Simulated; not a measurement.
## Single-point calculation, with input and output: Al$_{24}$N$_{23}$ (charge +2) (part 1 of 2)

System: Al$_{24}$N$_{23}$ (defect cell, 47 atoms in the cell, total charge +2).
Method: DFT PBE, scalar-relativistic, plane waves, PAW, spin-polarised.

The structure derives from an entry of the Crystallography Open Database.

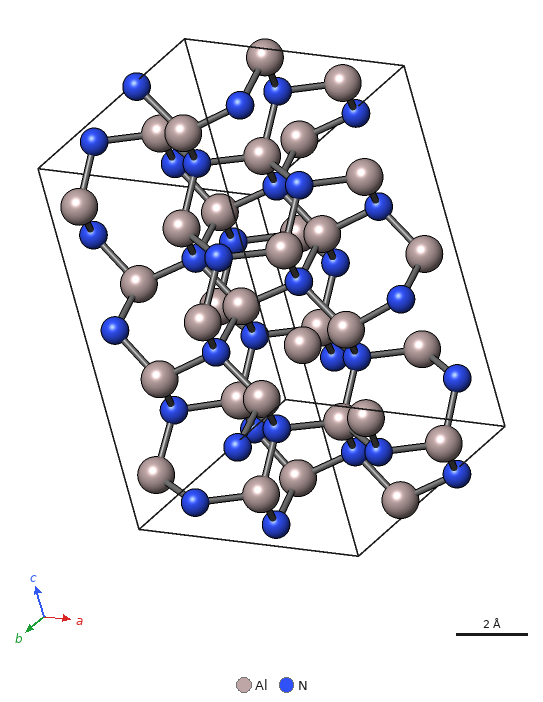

**Figure 1.** The structure as given in the input (ball-and-stick view of the cell of the calculation, seen at an oblique angle). An atom can appear more than once, as a periodic image.

Results in brief:

- outcome: converged
- electrons treated: 185
- free energy: −21809.0741 eV
- Fermi energy: 6.751 eV
- gap on the k-point mesh: none (metallic)
- net moment of the cell: 0.00 μB
- integrated absolute moment: 0.00 μB
- largest force (length of the vector): 2.082 eV/Å
- hardware: 4 threads of Intel Xeon @ 2.50GHz (Skylake/Cascade Lake), 64 GiB of memory available, shared host
- wall time: 6 min (CPU time 24 min)
- peak memory: 2.2 GiB

Remarks:

Warnings of the run: some starting moments were not kept. The cell is charged and computed with a neutralising background, so its energy and pressure depend on the cell and aren't those of a real crystal.

Input file:
```yaml
crystal:
  lattice:
    - [-4.6695, 2.695937, 4.981]
    - [4.6695, -2.695937, 4.981]
    - [4.6695, 8.087811, -4.981]
  atoms:
    - { symbol: Al, position: [0.1615461902, 0.0101704293, 0.1664532736], spin: 0.2 }
    - { symbol: Al, position: [0.6662205517, 0.4974646515, 0.1669146829] }
    - { symbol: Al, position: [0.4974109491, 0.8290352791, 0.332798549] }
    - { symbol: Al, position: [-0.0002917272, 0.3343712014, 0.3343116573] }
    - { symbol: Al, position: [0.8339999717, 0.6680038053, 0.5013588698] }
    - { symbol: Al, position: [0.3338736477, 0.1668939275, 0.4983854043] }
    - { symbol: Al, position: [0.1668388244, 0.5001703044, 0.6669332647] }
    - { symbol: Al, position: [0.6667757194, 1.41977e-05, 0.6666886799] }
    - { symbol: Al, position: [0.4991836615, 0.3333683267, 0.8323744992] }
    - { symbol: Al, position: [0.0021522721, 0.8354613984, 0.8351818579] }
    - { symbol: Al, position: [0.8319190663, 0.1669255251, -0.0005900577] }
    - { symbol: Al, position: [0.3312930119, 0.6629952729, 0.00076746] }
    - { symbol: Al, position: [0.2404692447, 0.4078839292, 0.1663425879], spin: 0.2 }
    - { symbol: Al, position: [0.7450206858, 0.9150512636, 0.1668752459] }
    - { symbol: Al, position: [0.5851457509, 0.2405217319, 0.3235445342], spin: 0.2 }
    - { symbol: Al, position: [0.0817252096, 0.7523804778, 0.333194909] }
    - { symbol: Al, position: [0.9186265637, 0.0826994662, 0.5016720482] }
    - { symbol: Al, position: [0.4167568271, 0.5817075331, 0.4989930193] }
    - { symbol: Al, position: [0.2530526325, 0.9178105171, 0.6696777638] }
    - { symbol: Al, position: [0.7500253507, 0.4149575134, 0.6640041583] }
    - { symbol: Al, position: [0.5833879679, 0.748072967, 0.8320930494] }
    - { symbol: Al, position: [0.0843226829, 0.2495629028, 0.8345399218] }
    - { symbol: Al, position: [0.9148574987, 0.5859816084, 0.0001782356] }
    - { symbol: Al, position: [0.4275996999, 0.0844037116, 0.0107799492], spin: 0.2 }
    - { symbol: "N", position: [0.8556042015, 0.6906473609, 0.1667779655] }
    - { symbol: "N", position: [0.6923375471, 0.0174694035, 0.3360357864] }
    - { symbol: "N", position: [0.1894063255, 0.527135252, 0.3346907524] }
    - { symbol: "N", position: [0.0273519494, 0.8587773561, 0.502639188] }
    - { symbol: "N", position: [0.5240303847, 0.3535744435, 0.4930969095] }
    - { symbol: "N", position: [0.3583018599, 0.6898580289, 0.6661862946] }
    - { symbol: "N", position: [0.8588643704, 0.1904405373, 0.6673230491] }
    - { symbol: "N", position: [0.6909425148, 0.5230230219, 0.8309073878] }
    - { symbol: "N", position: [0.1975319053, 0.0273159627, 0.8403184938] }
    - { symbol: "N", position: [0.0206350605, 0.3594329523, -0.0015144127] }
    - { symbol: "N", position: [0.5227956847, 0.8488156256, -0.002084324] }
    - { symbol: "N", position: [0.4365097366, 0.5982622282, 0.1667641511] }
    - { symbol: "N", position: [0.9314580567, 0.1079863289, 0.1669161821] }
    - { symbol: "N", position: [0.7762244566, 0.4435583369, 0.3352499001] }
    - { symbol: "N", position: [0.2735729807, 0.943167691, 0.3302878893] }
    - { symbol: "N", position: [0.1080295949, 0.2742794869, 0.5001142252] }
    - { symbol: "N", position: [0.6069722562, 0.7737383959, 0.5006181123] }
    - { symbol: "N", position: [0.4410799978, 0.1080372304, 0.6656952131] }
    - { symbol: "N", position: [0.9420879381, 0.6091454956, 0.6679764135] }
    - { symbol: "N", position: [0.774548603, 0.9410367559, 0.8336093133] }
    - { symbol: "N", position: [0.2730514971, 0.4399376994, 0.8329749993] }
    - { symbol: "N", position: [0.1097609464, 0.7792059078, 0.0030405313] }
    - { symbol: "N", position: [0.6072960309, 0.2750803386, -0.0013385209] }
magnetization:
  spin_polarized: true
total_charge: 2
basis:
  ecutwfc: 420
  fft_grid_basis: typed
kpoints:
  mp_grid: { grid: [2, 2, 2] }
hamiltonian:
  xc: pbe
  pseudopotentials: { kind: paw }
scf:
  occupations: { method: gaussian, width: 0.05 }
output:
  forces: true
  stress: false
  eigenvalues: true
  bader: true
  write_density: true
  volumetric_format: npy
  populations: true
```

Launched with:
```bash
dft run input.yaml --threads 4 --pin off --max-ram 10240MiB --backend cpu --events-out ev --progress --plain --runs-dir out
```

Output:
```
Engine: dft, x86_64-unknown-linux-gnu
Pseudopotentials: kind: paw
Pseudopotential: Al, paw, valence charge 3, recommended cutoff 420 eV (normal), Al.paw
Pseudopotential: N, paw, valence charge 5, recommended cutoff 420 eV (normal), N.paw
Functional definition: PBE
  parameter kappa = 0.804
  parameter beta = 0.06672455060314922
  exchange = pbe_x(kappa = kappa, mu = beta*pi^2/3)
  correlation = pbe_c(beta = beta)
Crystal: 47 atoms, lattice volume = 501.634 Å³
Basis set: ecut = 420 eV, 9797 PW (Γ), exchange–correlation on 100×100×144 points (8 copies of the dense FFT grid, shifted against one another)
Bands: 140, of which v1, the nominal top of the filled ones, is band 93 counted from 1 (92 counted from 0)
Symmetry: 1 space group operations
Space group: P1 (ITA 1), of the structure as read, at distance tolerance 7.9e-5 Å
Magnetic group: BNS 1.1 (UNI 1), of the structure as read, at distance tolerance 7.9e-5 Å
k-points: 8
Non-local potential: Al, projectors of the file, l = 0: 2, l = 1: 2, l = 2: 1
Non-local potential: N, projectors of the file, l = 0: 2, l = 1: 2, l = 2: 1
PAW form: soft (Blöchl's): semilocal exchange-correlation on the pseudo side does not see the compensation charge
PAW one-centre angular grid: Al, 110 points (default); XC on 64 Gauss nodes
PAW one-centre angular grid: N, 110 points (default); XC on 64 Gauss nodes
Initial density: superposition of atomic densities (chi_scale 0.1, normalization cell, long waves kept (reshape's long-wave potential 0.22 eV rms))
Starting moments: Σ|m| = 0.8 μB on 4 of 47 sites
Initial wavefunctions: pseudopotential atomic-orbital guess
Functional: x = pbe(κ = 0.804, μ = 0.2195149727645171), c = pbe(β = 0.06672455060314922)
SCF iter   1: F=—  HF=-21849.287465 eV  |F-HF|=—  |Δ(HF+E_count)|=         —  Δρ=7.48e-2 (↑7.48e-2 ↓7.44e-2)  dr2=1.43e2  dr2_m=2.34e-2  M=0.733 μB ∫|m|=0.748 μB  β_m=0.30  ethr=3.10e-3  ⟨swp⟩=6.1  Hψ=8922  notcnv=0  defer=353
preconditioner: auto → Resta (q_TF=auto, 2.310 Å⁻¹)  ε∞=3.6  [insulator: Δε(μ)=0.058 eV  Ē_g=14.084 eV  σ=0.050 eV  W_gap=0.51  n_scr=102 (ndim 8)  ℏωp=22.6 eV  f_vac=0.000  D(μ)=5.38/eV (n_scr^D=28)  ε∞_Penn≈3.6]
spin=Collinear: Resta preconditioning applied to the charge; magnetization (m = ρ↑ − ρ↓) channel mixes plain (no charge-response kernel on spin).
SCF iter   2: F=—  HF=-21816.596870 eV  |F-HF|=—  |Δ(HF+E_count)|=    3.27e1  Δρ=3.38e-2 (↑3.38e-2 ↓3.32e-2)  dr2=3.02e1  dr2_m=1.24e-2  M=0.775 μB ∫|m|=0.784 μB  β_m=0.30  ethr=3.10e-3  ⟨swp⟩=3.0  Hψ=4244  notcnv=0  defer=662
preconditioner: auto → Kerker (q_TF=auto, 2.310 Å⁻¹)  [metal: Δε(μ)=0.051 eV  Ē_g=13.269 eV  σ=0.050 eV  W_gap=0.47  n_scr=102 (ndim 8)  ℏωp=22.6 eV  f_vac=0.000  D(μ)=4.21/eV (n_scr^D=12)]
spin=Collinear: Kerker preconditioning applied to the charge; magnetization (m = ρ↑ − ρ↓) channel mixes plain (no charge-response kernel on spin).
SCF iter   3: F=—  HF=-21809.602856 eV  |F-HF|=—  |Δ(HF+E_count)|=    6.99e0  Δρ=1.83e-2 (↑1.80e-2 ↓1.83e-2)  dr2=4.43e0  dr2_m=1.45e-2  M=0.018 μB ∫|m|=0.136 μB  β_m=0.30  ethr=3.10e-3  ⟨swp⟩=3.0  Hψ=4140  notcnv=0  defer=658
SCF iter   4: F=—  HF=-21809.311260 eV  |F-HF|=—  |Δ(HF+E_count)|=   2.92e-1  Δρ=1.30e-2 (↑1.27e-2 ↓1.30e-2)  dr2=2.68e0  dr2_m=6.96e-3  M=0.036 μB ∫|m|=0.104 μB  β_m=0.30  ethr=2.39e-3  ⟨swp⟩=1.4  Hψ=2588  notcnv=0  defer=654
SCF iter   5: F=—  HF=-21809.094690 eV  |F-HF|=—  |Δ(HF+E_count)|=   2.17e-1  Δρ=2.76e-3 (↑2.37e-3 ↓2.76e-3)  dr2=2.57e-1  dr2_m=2.59e-3  M=0.117 μB ∫|m|=0.136 μB  β_m=0.30  ethr=1.45e-3  ⟨swp⟩=2.0  Hψ=1672  notcnv=0  defer=654
SCF iter   6: F=—  HF=-21809.082015 eV  |F-HF|=—  |Δ(HF+E_count)|=   1.27e-2  Δρ=1.59e-3 (↑1.11e-3 ↓1.59e-3)  dr2=1.67e-1  dr2_m=1.44e-3  M=0.104 μB ∫|m|=0.118 μB  β_m=0.30  ethr=1.39e-4  ⟨swp⟩=2.8  Hψ=2988  notcnv=0  defer=662
SCF iter   7: F=—  HF=-21809.078585 eV  |F-HF|=—  |Δ(HF+E_count)|=   3.43e-3  Δρ=1.10e-3 (↑8.56e-4 ↓1.10e-3)  dr2=8.12e-2  dr2_m=7.42e-4  M=0.102 μB ∫|m|=0.111 μB  β_m=0.30  ethr=9.03e-5  ⟨swp⟩=1.1  Hψ=1579  notcnv=0  defer=662
Mixer restart at iter 7: flushing history
spin-set hold released at iteration 7 (site moments contracting): the magnetisation degrees of freedom join the quasi-Newton model from the next iteration; the mixer history was flushed
SCF iter   8: F=—  HF=-21809.077072 eV  |F-HF|=—  |Δ(HF+E_count)|=   1.51e-3  Δρ=7.98e-4 (↑6.32e-4 ↓7.98e-4)  dr2=4.95e-2  dr2_m=4.47e-4  M=0.091 μB ∫|m|=0.097 μB  β_m=0.64  ethr=4.39e-5  ⟨swp⟩=1.2  Hψ=2145  notcnv=0  defer=660
SCF iter   9: F=—  HF=-21809.075577 eV  |F-HF|=—  |Δ(HF+E_count)|=   1.49e-3  Δρ=3.12e-4 (↑3.00e-4 ↓3.12e-4)  dr2=1.47e-2  dr2_m=4.14e-5  M=0.045 μB ∫|m|=0.050 μB  β_m=0.65  ethr=2.67e-5  ⟨swp⟩=1.5  Hψ=1588  notcnv=0  defer=660
SCF iter  10: F=—  HF=-21809.074089 eV  |F-HF|=—  |Δ(HF+E_count)|=   1.49e-3  Δρ=1.64e-4 (↑1.64e-4 ↓1.57e-4)  dr2=1.19e-3  dr2_m=2.06e-5  M=0.008 μB ∫|m|=0.021 μB  β_m=0.83  ethr=7.96e-6  ⟨swp⟩=2.5  Hψ=2670  notcnv=0  defer=659
SCF iter  11: F=—  HF=-21809.073926 eV  |F-HF|=—  |Δ(HF+E_count)|=   1.64e-4  Δρ=7.51e-5 (↑6.12e-5 ↓7.51e-5)  dr2=2.70e-4  dr2_m=1.94e-6  M=-0.000 μB ∫|m|=0.006 μB  β_m=0.78  ethr=6.41e-7  ⟨swp⟩=2.1  Hψ=2779  notcnv=0  defer=658
SCF iter  12: F=—  HF=-21809.073884 eV  |F-HF|=—  |Δ(HF+E_count)|=   4.22e-5  Δρ=2.96e-5 (↑2.96e-5 ↓2.66e-5)  dr2=3.94e-5  dr2_m=4.74e-7  M=-0.003 μB ∫|m|=0.004 μB  β_m=0.89  ethr=1.46e-7  ⟨swp⟩=2.1  Hψ=2620  notcnv=0  defer=658
SCF iter  13: F=—  HF=-21809.074082 eV  |F-HF|=—  |Δ(HF+E_count)|=   1.98e-4  Δρ=1.60e-5 (↑1.60e-5 ↓1.40e-5)  dr2=7.82e-6  dr2_m=1.20e-7  M=-0.003 μB ∫|m|=0.003 μB  β_m=0.88  ethr=2.13e-8  ⟨swp⟩=2.6  Hψ=3148  notcnv=0  defer=658
SCF iter  14: F=—  HF=-21809.074081 eV  |F-HF|=—  |Δ(HF+E_count)|=   3.32e-7  Δρ=7.48e-6 (↑7.48e-6 ↓5.83e-6)  dr2=1.16e-6  dr2_m=5.16e-8  M=-0.001 μB ∫|m|=0.002 μB  β_m=0.89  ethr=4.23e-9  ⟨swp⟩=2.0  Hψ=2815  notcnv=0  defer=658
SCF iter  15: F=—  HF=-21809.074081 eV  |F-HF|=—  |Δ(HF+E_count)|=   9.76e-8  Δρ=3.76e-6 (↑2.39e-6 ↓3.76e-6)  dr2=2.77e-7  dr2_m=1.77e-8  M=-0.001 μB ∫|m|=0.001 μB  β_m=0.91  ethr=6.26e-10  ⟨swp⟩=2.0  Hψ=2805  notcnv=0  defer=658
SCF iter  16: F=—  HF=-21809.074081 eV  |F-HF|=—  |Δ(HF+E_count)|=   2.51e-8  Δρ=1.19e-6 (↑1.14e-6 ↓1.19e-6)  dr2=3.29e-8  dr2_m=2.75e-9  M=-0.000 μB ∫|m|=0.000 μB  β_m=0.95  ethr=5.41e-11  ⟨swp⟩=16.0  Hψ=14198  notcnv=0
SCF iter  17: F=—  HF=-21809.074081 eV  |F-HF|=—  |Δ(HF+E_count)|=  5.86e-10  Δρ=7.95e-7 (↑7.95e-7 ↓6.98e-7)  dr2=1.26e-8  dr2_m=2.99e-10  M=-0.000 μB ∫|m|=0.000 μB  β_m=0.82  ethr=1.78e-11  ⟨swp⟩=3.0  Hψ=4917  notcnv=0
SCF iter  18: F=-21809.074081 eV  HF=-21809.074081 eV  |F-HF|=1.89e-10  |Δ(HF+E_count)|=   2.23e-9  Δρ=2.24e-7 (↑2.04e-7 ↓2.24e-7)  dr2=7.15e-10  dr2_m=1.07e-10  M=-0.000 μB ∫|m|=0.000 μB  ethr=6.82e-12  ⟨swp⟩=2.0  Hψ=3786  notcnv=0
SCF 1 converged in 18 iterations: F = -21809.074081 eV  dr2 = 7.15e-10
  greatest PAW one-centre occupation: 0.791 electrons in one spin orbital (limit 2), on the N atom at site 36 (counted from 0), in its partial waves of l = 0
```

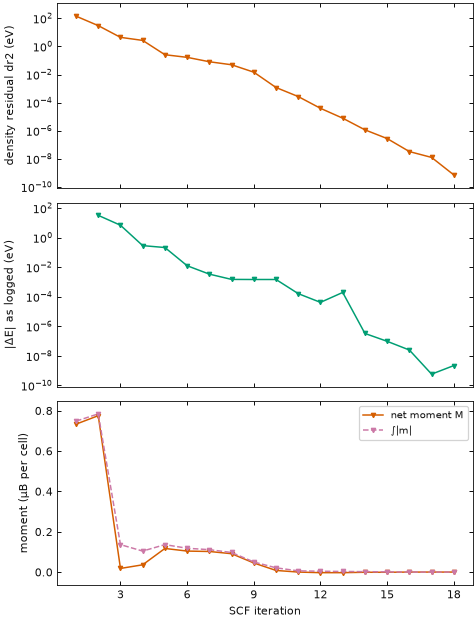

**Figure 2.** Convergence of the self-consistent field: density residual dr2, size of the energy change and magnetic moment against the SCF iteration. The residual falls at every step. The net moment goes from 0.7 to 0.0 μB per cell, and ∫|m| falls to zero.

```
WARN: the starting moments were not kept: the SCF closed with an absolute magnetisation of 6.9e-5 μB, where they sum to 0.8 μB in size (4 sites). That is at most 0.1 of that sum. Measured as dr2_m measures the in/out step, that magnetisation stands 1.5e-10 eV from none, at or under the dr2_threshold of 1.0e-7 eV: it is no larger than a step whose dr2_m would equal this threshold. The system may hold no moment; this SCF shows only that its start led to no more than that. To try another start: raise the starting moments (crystal.atoms[].spin, magnetization.per_species, magnetization.initial_magnetization, or on a non-collinear deck that types none of these the spinor_matrix: blocks that start its atoms; where the total moment is fixed, keep their sum and leave initial_magnetization as it is; typed ones take the place of any that the run laid by itself, positive ones on a crystal's lanthanoids without a Hubbard term where scf.initial_density.shell_occupations: [] is typed) or, if the notice of its spin-set hold's release reads "site moments contracting" or "site moments show no strong build", lengthen the hold (scf.mixing.spin_hold: { on: { confirm: 4 } }). Each may lead to a state that holds a moment. A second SCF, from the converged charge density, with the starting moments and any scf.initial_density.shell_occupations laid on it anew, would have followed, and was not run: the deck does not ask for one (magnetization.retry_lost_moments is false, the default). To let it run, set magnetization.retry_lost_moments: true and run the deck again, where that key's refused combinations let it; where memory then withholds it, that run's warning says so.
SCF converged after 18 iterations
Magnetization: -0.0001 μB (92.5000 up, 92.5000 down)
Absolute magnetization: 0.0001 μB (∫|ρ↑−ρ↓|, with the PAW one-centre terms)
Spin contamination: 0.0000 ħ² per cell (⟨S²⟩ above its minimum at these occupations)
Per-site moments (μB) at R_I (Å): [(-3.7956597736879335e-7, 0.7786343742759854), (-5.26798858063632e-9, 0.7786244832708312), (3.51654901497253e-10, 0.7790008575134525), (-4.876459932320575e-9, 0.7768774482125088), (1.7353363802680237e-8, 0.7770557372769412), (2.8412880212341646e-8, 0.7798728402627724), (3.585072229742086e-8, 0.7791353534385747), (3.560150105392258e-8, 0.7792207105474234), (1.754161954662526e-8, 0.7775562532021588), (2.803373303159521e-8, 0.779927064099009), (-4.853231190755757e-9, 0.7774049316296932), (4.863364161145686e-10, 0.7788402661781708), (-4.142713775138824e-7, 0.7784752442631103), (-1.782970548757753e-8, 0.7770967174018172), (-3.954236665404311e-7, 0.781902323530166), (-1.47185940948532e-8, 0.7790625259450682), (5.350464591909467e-9, 0.7761273441964545), (2.2784267351775046e-8, 0.778910738223686), (5.523910335403091e-9, 0.7806348921521393), (6.809448091614778e-9, 0.7808110864546165), (4.778784578226408e-9, 0.7768570960392203), (2.2437129932712165e-8, 0.7787438991018442), (-1.4378330556931145e-8, 0.7786115443285123), (-4.043769889460143e-7, 0.7825517044706022), (-5.841567866395059e-7, 0.7789893388982035), (-7.157710054865006e-7, 0.7761273441964545), (-6.577474605118888e-7, 0.7787427006963237), (-2.2314216677627717e-6, 0.7774121514377985), (-1.7176102614917474e-6, 0.7828273696908067), (-2.4293258843765274e-6, 0.7774414888378303), (-2.4103946147357277e-6, 0.777481906937292), (-2.2335423624181052e-6, 0.7774176973554477), (-1.7408221815689205e-6, 0.7828281567520612), (-6.401172794964091e-7, 0.7784752442631103), (-7.473046009525415e-7, 0.7768570960392203), (-1.0568355168155433e-6, 0.7812591267727862), (-3.088810548960087e-7, 0.7786343742759854), (-9.571548601927689e-7, 0.7768774482125088), (-1.1347414560225194e-6, 0.7798728402627724), (-2.2097736450726475e-6, 0.7788690181750214), (-2.2502497760310164e-6, 0.7790008575134525), (-2.769486111182682e-6, 0.7798625832198256), (-2.7648726468081593e-6, 0.7797695605903996), (-2.2339605763073136e-6, 0.7789027032244222), (-2.2534456407057896e-6, 0.7788402661781708), (-1.128334066213567e-6, 0.779927064099009), (-9.992191224530602e-7, 0.7774049316296932)]
Free energy (F): -21809.074081 eV
Harris-Foulkes:  -21809.074081 eV  (|F-HF|=1.89e-10)
Internal energy: -21809.059934 eV  (E = F + TS)
E sigma→0 (E₀):  -21809.067008 eV
Entropy (-TS):   -0.014147 eV (-0.301 meV/atom)
Fermi energy:    6.750994 eV
```
